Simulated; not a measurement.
**LaSn7O16 (charge −1): geometry relaxation (part 1 of 3)**

System: LaSn7O16 (defect cell, 24 atoms in the cell, total charge −1).
Method: DFT PBEsol, scalar-relativistic, plane waves, PAW, no spin polarisation.

The structure derives from a Materials Project entry. It belongs to a series of runs on one base structure; here: La_Sn, charge -1, atoms relaxed at the host's cell.

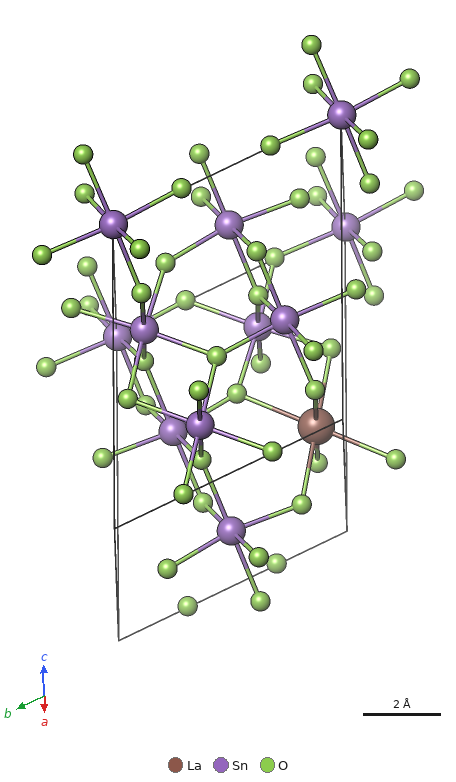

The input geometry (ball-and-stick view of the cell of the calculation, seen at an oblique angle; bonded neighbours outside the cell are drawn too). An atom can appear more than once, as a periodic image.

The input:
```yaml
crystal:
  lattice:
    - [-4.7684401835, 4.7684401835, 0.0]
    - [-4.7684401835, -4.7684401835, 0.0]
    - [4.7684401835, 0.0, 6.42479141]
  atoms:
    - { symbol: La, position: [0.625, 0.125, 0.25] }
    - { symbol: Sn, position: [0.8806241803, 0.3806241803, 0.7612483606] }
    - { symbol: Sn, position: [0.125, 0.625, 0.25] }
    - { symbol: Sn, position: [0.3693758197, 0.8693758197, 0.7387516394] }
    - { symbol: Sn, position: [-0.0045318814, 0.9954681186, -0.0090637628] }
    - { symbol: Sn, position: [0.2545318814, 0.2545318814, 0.5090637628] }
    - { symbol: Sn, position: [0.4975935472, 0.4975935472, -0.0048129057] }
    - { symbol: Sn, position: [0.7524064528, 0.7524064528, 0.5048129057] }
    - { symbol: O, position: [0.9503733128, 0.125, 0.25] }
    - { symbol: O, position: [0.1766901405, 0.3736739479, 0.7473478958] }
    - { symbol: O, position: [0.4333615718, 0.625, 0.25] }
    - { symbol: O, position: [0.6793422446, 0.8763260521, 0.7526521042] }
    - { symbol: O, position: [0.2996266872, 0.125, 0.25] }
    - { symbol: O, position: [0.5706577554, 0.3736739479, 0.7473478958] }
    - { symbol: O, position: [0.8166384282, 0.625, 0.25] }
    - { symbol: O, position: [0.0733098595, 0.8763260521, 0.7526521042] }
    - { symbol: O, position: [0.4830303332, 0.1892579037, -0.0339393335] }
    - { symbol: O, position: [0.7669696668, 0.4731972372, 0.5339393335] }
    - { symbol: O, position: [0.0029588087, 0.6977474142, 0.0059176175] }
    - { symbol: O, position: [0.2470411913, 0.9418297967, 0.4940823825] }
    - { symbol: O, position: [0.4830303332, 0.7768027628, -0.0339393335] }
    - { symbol: O, position: [0.7669696668, 0.0607420963, 0.5339393335] }
    - { symbol: O, position: [0.0029588087, 0.3081702033, 0.0059176175] }
    - { symbol: O, position: [0.2470411913, 0.5522525858, 0.4940823825] }
  host:
    lattice:
      - [4.7684401835, 0.0, 0.0]
      - [0.0, 4.7684401835, 0.0]
      - [0.0, 0.0, 3.212395705]
    atoms:
      - { symbol: Sn, position: [0.5, 0.5, 0.5] }
      - { symbol: Sn, position: [0.0, 0.0, 0.0] }
      - { symbol: O, position: [0.1937455604, 0.8062544396, 0.5] }
      - { symbol: O, position: [0.8062544396, 0.1937455604, 0.5] }
      - { symbol: O, position: [0.3062544396, 0.3062544396, 0.0] }
      - { symbol: O, position: [0.6937455604, 0.6937455604, 0.0] }
total_charge: -1
basis:
  ecutwfc: 420
  xc_grid: 2
kpoints:
  mp_grid: { grid: [3, 3, 3], shift: [0.0, 0.0, 0.0] }
hamiltonian:
  xc: pbesol
scf:
  occupations: { method: gaussian, width: 0.02 }
output:
  forces: true
  stress: false
  eigenvalues: true
  charged_corrections:
    defect_position: [0.625, 0.125, 0.25]
    epsilon: [[13.4816, 0.0, 0.0], [0.0, 13.4816, 0.0], [0.0, 0.0, 10.4263]]
  write_density: true
  write_potential: true
  elf: true
  volumetric_format: npy
relax:
  adjacent_minimum: "off"
  f_tol: 0.03
  max_steps: 40
```

Hardware: 8 threads of Arm Neoverse V1, 24 GiB of memory available, shared host.

Launched with:
```bash
dft run input.yaml --threads 8 --pin off --max-ram 16384MiB --backend cpu --events-out ev --progress --plain --runs-dir out
```

What the program printed:
```
Engine: dft, aarch64-unknown-linux-gnu
Pseudopotentials: kind: paw
Pseudopotential: La, paw, valence charge 11, recommended cutoff 420 eV (normal), La.paw
Pseudopotential: Sn, paw, valence charge 14, recommended cutoff 420 eV (normal), Sn.paw
Pseudopotential: O, paw, valence charge 6, recommended cutoff 420 eV (normal), O.paw
Functional definition: PBEsol
  exchange = pbesol_x
  correlation = pbesol_c
Crystal: 24 atoms, lattice volume = 292.174 Å³
Basis set: ecut = 420 eV, 5725 PW (Γ), exchange–correlation on 96×96×108 points (8 copies of the dense FFT grid, shifted against one another)
Bands: 127, of which v1, the nominal top of the filled ones, is band 103 counted from 1 (102 counted from 0)
Symmetry: 8 space group operations
Space group: Immm (ITA 71), of the structure as read, at distance tolerance 6.6e-5 Å
k-points: 8 of 27
Non-local potential: La, projectors of the file, l = 0: 3, l = 1: 2, l = 2: 2, l = 3: 3
Non-local potential: Sn, projectors of the file, l = 0: 2, l = 1: 2, l = 2: 2, l = 3: 2
Non-local potential: O, projectors of the file, l = 0: 2, l = 1: 2, l = 2: 1
PAW form: soft (Blöchl's): semilocal exchange-correlation on the pseudo side does not see the compensation charge
PAW frozen core: La, regenerated for the run's functional, and the local potential with it (the file was generated under x = pbe(κ = 0.804, μ = 0.2195149727645171), c = pbe(β = 0.06672455060314922))
PAW frozen core: Sn, regenerated for the run's functional, and the local potential with it (the file was generated under x = pbe(κ = 0.804, μ = 0.2195149727645171), c = pbe(β = 0.06672455060314922))
PAW frozen core: O, regenerated for the run's functional, and the local potential with it (the file was generated under x = pbe(κ = 0.804, μ = 0.2195149727645171), c = pbe(β = 0.06672455060314922))
PAW one-centre angular grid: La, 590 points (default); XC on 64 Gauss nodes
PAW one-centre angular grid: Sn, 590 points (default); XC on 64 Gauss nodes
PAW one-centre angular grid: O, 110 points (default); XC on 64 Gauss nodes
Initial density: superposition of atomic densities (neutral atoms scaled as one to the charged cell's electrons: chi_scale 0, normalization atom), corrected by the library's trained network
Initial wavefunctions: pseudopotential atomic-orbital guess
Functional: x = pbesol(κ = 0.804, μ = 0.12345679012345678), c = pbesol(β = 0.046)
SCF iter   1: F=—  HF=-56775.174196 eV  |F-HF|=—  |Δ(HF+E_count)|=         —  Δρ=2.45e-2  dr2=1.45e0  ethr=1.77e-3  ⟨swp⟩=6.4  Hψ=4457  notcnv=0  defer=4
preconditioner: auto → Resta (q_TF=auto, 2.574 Å⁻¹)  ε∞=4.0  [insulator: Δε(μ)=0.941 eV  Ē_g=17.939 eV  σ=0.020 eV  W_gap=1.00  n_scr=84 (ndim 8)  ℏωp=31.2 eV  f_vac=0.028  D(μ)=0.00/eV (n_scr^D=0)  ε∞_Penn≈4.0]
SCF iter   2: F=—  HF=-56774.727312 eV  |F-HF|=—  |Δ(HF+E_count)|=   4.47e-1  Δρ=6.61e-3  dr2=1.25e-1  ethr=7.04e-4  ⟨swp⟩=2.2  Hψ=1610  notcnv=0  defer=142
SCF iter   3: F=—  HF=-56774.687049 eV  |F-HF|=—  |Δ(HF+E_count)|=   4.03e-2  Δρ=2.59e-3  dr2=2.85e-2  ethr=6.05e-5  ⟨swp⟩=2.6  Hψ=1826  notcnv=0  defer=142
SCF iter   4: F=—  HF=-56774.675650 eV  |F-HF|=—  |Δ(HF+E_count)|=   1.14e-2  Δρ=9.26e-4  dr2=2.84e-3  ethr=1.38e-5  ⟨swp⟩=2.1  Hψ=1748  notcnv=0  defer=142
SCF iter   5: F=—  HF=-56774.674935 eV  |F-HF|=—  |Δ(HF+E_count)|=   7.15e-4  Δρ=4.87e-4  dr2=6.32e-4  ethr=1.38e-6  ⟨swp⟩=2.5  Hψ=1690  notcnv=0  defer=139
SCF iter   6: F=—  HF=-56774.674845 eV  |F-HF|=—  |Δ(HF+E_count)|=   9.05e-5  Δρ=1.52e-4  dr2=5.98e-5  ethr=3.07e-7  ⟨swp⟩=2.0  Hψ=1593  notcnv=0  defer=139
SCF iter   7: F=-56774.674866 eV  HF=-56774.674867 eV  |F-HF|=1.47e-6  |Δ(HF+E_count)|=   2.25e-5  Δρ=4.78e-5  dr2=5.98e-6  ethr=1.09e-8  ⟨swp⟩=19.1  Hψ=12033  notcnv=0
SCF 1 converged in 7 iterations: F = -56774.674866 eV  dr2 = 5.98e-6
  greatest PAW one-centre occupation: 0.997 electrons in one spin orbital (limit 2), on the Sn atom at site 3 (counted from 0), in its partial waves of l = 2
relax step   1: F+E_penalty+E_count = -56774.67486576 eV  Δ(F+E_penalty+E_count) = +0.000e0 eV  max|allowed force component| = 1.694e0 eV/Å  Δτ_max = 0.0000 Å  (7 SCF iters, dr2 threshold 2.25e-5 eV, accepted)
Initial density: handed on by an earlier stage of this run
Initial wavefunctions: those handed on with the density
iter 1 solved again at ethr=3.53e-5 eV; its pass at ethr=3.10e-3 eV (dr2=7.28e-2 eV) is discarded
SCF iter   1: F=—  HF=-56774.789518 eV  |F-HF|=—  |Δ(HF+E_count)|=         —  Δρ=7.02e-3  dr2=7.37e-2  ethr=3.53e-5  ⟨swp⟩=2.2  Hψ=3517  notcnv=0  defer=139
preconditioner: auto → Resta (q_TF=auto, 2.574 Å⁻¹)  ε∞=3.9  [insulator: Δε(μ)=0.899 eV  Ē_g=18.328 eV  σ=0.020 eV  W_gap=1.00  n_scr=84 (ndim 8)  ℏωp=31.2 eV  f_vac=0.017  D(μ)=0.00/eV (n_scr^D=0)  ε∞_Penn≈3.9]
SCF iter   2: F=—  HF=-56774.767102 eV  |F-HF|=—  |Δ(HF+E_count)|=   2.24e-2  Δρ=3.44e-3  dr2=1.87e-2  ethr=3.53e-5  ⟨swp⟩=2.0  Hψ=1730  notcnv=0  defer=139
SCF iter   3: F=—  HF=-56774.761767 eV  |F-HF|=—  |Δ(HF+E_count)|=   5.34e-3  Δρ=1.17e-3  dr2=4.37e-3  ethr=9.09e-6  ⟨swp⟩=2.0  Hψ=1725  notcnv=0  defer=139
SCF iter   4: F=—  HF=-56774.760792 eV  |F-HF|=—  |Δ(HF+E_count)|=   9.75e-4  Δρ=3.64e-4  dr2=4.51e-4  ethr=2.12e-6  ⟨swp⟩=2.0  Hψ=1418  notcnv=0  defer=139
SCF iter   5: F=—  HF=-56774.760717 eV  |F-HF|=—  |Δ(HF+E_count)|=   7.46e-5  Δρ=1.55e-4  dr2=5.71e-5  ethr=4.85e-8  ⟨swp⟩=18.6  Hψ=11163  notcnv=0
SCF iter   6: F=-56774.760707 eV  HF=-56774.760717 eV  |F-HF|=9.98e-6  |Δ(HF+E_count)|=   7.89e-7  Δρ=8.18e-5  dr2=1.63e-5  ethr=2.77e-8  ⟨swp⟩=13.6  Hψ=10047  notcnv=0
SCF 2 converged in 6 iterations: F = -56774.760707 eV  dr2 = 1.63e-5
relax step   2: F+E_penalty+E_count = -56774.76070663 eV  Δ(F+E_penalty+E_count) = -8.584e-2 eV  max|allowed force component| = 6.585e-1 eV/Å  Δτ_max = 0.0642 Å  (6 SCF iters, dr2 threshold 1.00e-4 eV, accepted)
SCF iter   1: F=—  HF=-56774.793384 eV  |F-HF|=—  |Δ(HF+E_count)|=         —  Δρ=2.06e-3  dr2=7.23e-3  ethr=3.34e-5  ⟨swp⟩=4.0  Hψ=2084  notcnv=0  defer=141
preconditioner: auto → Resta (q_TF=auto, 2.574 Å⁻¹)  ε∞=3.9  [insulator: Δε(μ)=0.983 eV  Ē_g=18.280 eV  σ=0.020 eV  W_gap=1.00  n_scr=84 (ndim 8)  ℏωp=31.2 eV  f_vac=0.017  D(μ)=0.00/eV (n_scr^D=0)  ε∞_Penn≈3.9]
SCF iter   2: F=—  HF=-56774.791416 eV  |F-HF|=—  |Δ(HF+E_count)|=   1.97e-3  Δρ=1.01e-3  dr2=1.37e-3  ethr=3.51e-6  ⟨swp⟩=2.0  Hψ=1723  notcnv=0  defer=141
SCF iter   3: F=—  HF=-56774.791085 eV  |F-HF|=—  |Δ(HF+E_count)|=   3.32e-4  Δρ=3.93e-4  dr2=3.53e-4  ethr=6.65e-7  ⟨swp⟩=2.0  Hψ=1464  notcnv=0  defer=141
SCF iter   4: F=-56774.790982 eV  HF=-56774.790990 eV  |F-HF|=8.15e-6  |Δ(HF+E_count)|=   9.41e-5  Δρ=6.93e-5  dr2=1.78e-5  ethr=1.32e-8  ⟨swp⟩=17.9  Hψ=10454  notcnv=0
SCF 3 converged in 4 iterations: F = -56774.790982 eV  dr2 = 1.78e-5
relax step   3: F+E_penalty+E_count = -56774.79098233 eV  Δ(F+E_penalty+E_count) = -3.028e-2 eV  max|allowed force component| = 1.464e-1 eV/Å  Δτ_max = 0.0230 Å  (4 SCF iters, dr2 threshold 2.71e-5 eV, accepted)
SCF iter   1: F=—  HF=-56774.792554 eV  |F-HF|=—  |Δ(HF+E_count)|=         —  Δρ=3.91e-4  dr2=3.25e-4  ethr=1.03e-6  ⟨swp⟩=2.8  Hψ=2114  notcnv=0  defer=133
preconditioner: auto → Resta (q_TF=auto, 2.574 Å⁻¹)  ε∞=3.9  [insulator: Δε(μ)=0.949 eV  Ē_g=18.272 eV  σ=0.020 eV  W_gap=1.00  n_scr=84 (ndim 8)  ℏωp=31.2 eV  f_vac=0.017  D(μ)=0.00/eV (n_scr^D=0)  ε∞_Penn≈3.9]
SCF iter   2: F=—  HF=-56774.792313 eV  |F-HF|=—  |Δ(HF+E_count)|=   2.41e-4  Δρ=1.53e-4  dr2=4.16e-5  ethr=1.58e-7  ⟨swp⟩=2.0  Hψ=1944  notcnv=0  defer=133
SCF iter   3: F=—  HF=-56774.792305 eV  |F-HF|=—  |Δ(HF+E_count)|=   7.90e-6  Δρ=7.02e-5  dr2=9.49e-6  ethr=2.02e-8  ⟨swp⟩=2.2  Hψ=1626  notcnv=0  defer=133
SCF iter   4: F=-56774.792303 eV  HF=-56774.792303 eV  |F-HF|=1.76e-7  |Δ(HF+E_count)|=   1.35e-6  Δρ=1.49e-5  dr2=6.60e-7  ethr=6.50e-10  ⟨swp⟩=14.1  Hψ=9121  notcnv=0
SCF 4 converged in 4 iterations: F = -56774.792303 eV  dr2 = 6.60e-7
relax step   4: F+E_penalty+E_count = -56774.79230327 eV  Δ(F+E_penalty+E_count) = -1.321e-3 eV  max|allowed force component| = 1.879e-2 eV/Å  Δτ_max = 0.0032 Å  (4 SCF iters, dr2 threshold 1.34e-6 eV, accepted)
iter 1 solved again at ethr=3.21e-10 eV; its pass at ethr=3.10e-3 eV (dr2=6.60e-7 eV) is discarded
SCF iter   1: F=—  HF=-56774.792275 eV  |F-HF|=—  |Δ(HF+E_count)|=         —  Δρ=1.49e-5  dr2=6.60e-7  ethr=3.21e-10  ⟨swp⟩=1.0  Hψ=2416  notcnv=0
preconditioner: auto → Resta (q_TF=auto, 2.574 Å⁻¹)  ε∞=3.9  [insulator: Δε(μ)=0.941 eV  Ē_g=18.270 eV  σ=0.020 eV  W_gap=1.00  n_scr=84 (ndim 8)  ℏωp=31.2 eV  f_vac=0.017  D(μ)=0.00/eV (n_scr^D=0)  ε∞_Penn≈3.9]
SCF iter   2: F=—  HF=-56774.792303 eV  |F-HF|=—  |Δ(HF+E_count)|=   2.81e-5  Δρ=8.44e-6  dr2=2.39e-7  ethr=3.20e-10  ⟨swp⟩=2.0  Hψ=1156  notcnv=0
SCF iter   3: F=-56774.792303 eV  HF=-56774.792303 eV  |F-HF|=5.87e-8  |Δ(HF+E_count)|=   1.72e-8  Δρ=5.87e-6  dr2=9.28e-8  ethr=4.85e-11  ⟨swp⟩=9.1  Hψ=6608  notcnv=0
SCF 5 converged in 3 iterations: F = -56774.792303 eV  dr2 = 9.28e-8
relax step   5: F+E_penalty+E_count = -56774.79230337 eV  Δ(F+E_penalty+E_count) = -1.047e-7 eV  max|allowed force component| = 1.906e-2 eV/Å  Δτ_max = 0.0000 Å  (3 SCF iters, accepted)
```

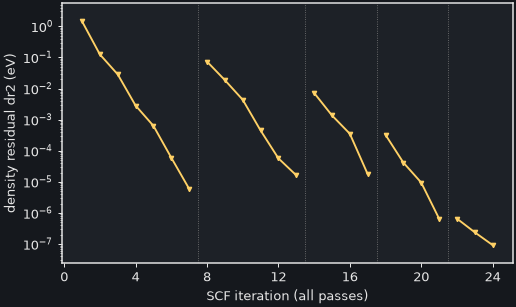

Convergence of the self-consistent field: density residual dr2 against the SCF iteration. The dotted lines part the SCF passes of the relaxation: geometry steps, rejected trials and re-solves on a re-selected basis. The 5 passes take 3 to 7 iterations each, 24 in all.

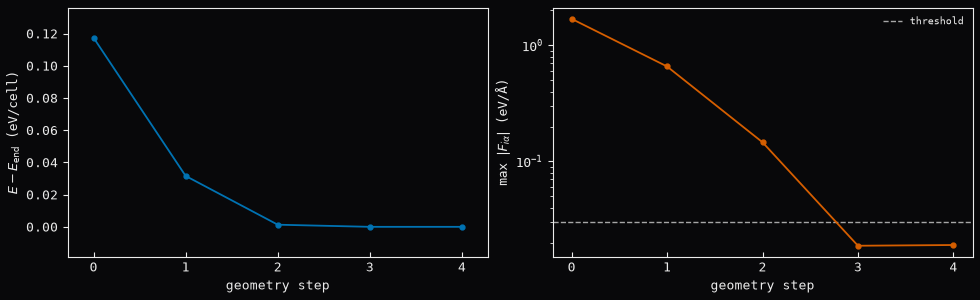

Progress of the relaxation, step by step (the first geometry is step 0 here and step 1 in the log).

The PBEsol relaxation behind this (24 atoms in its input) took 20 s on 8 threads of Arm Neoverse V1. The machine was shared, and the program was a development build.
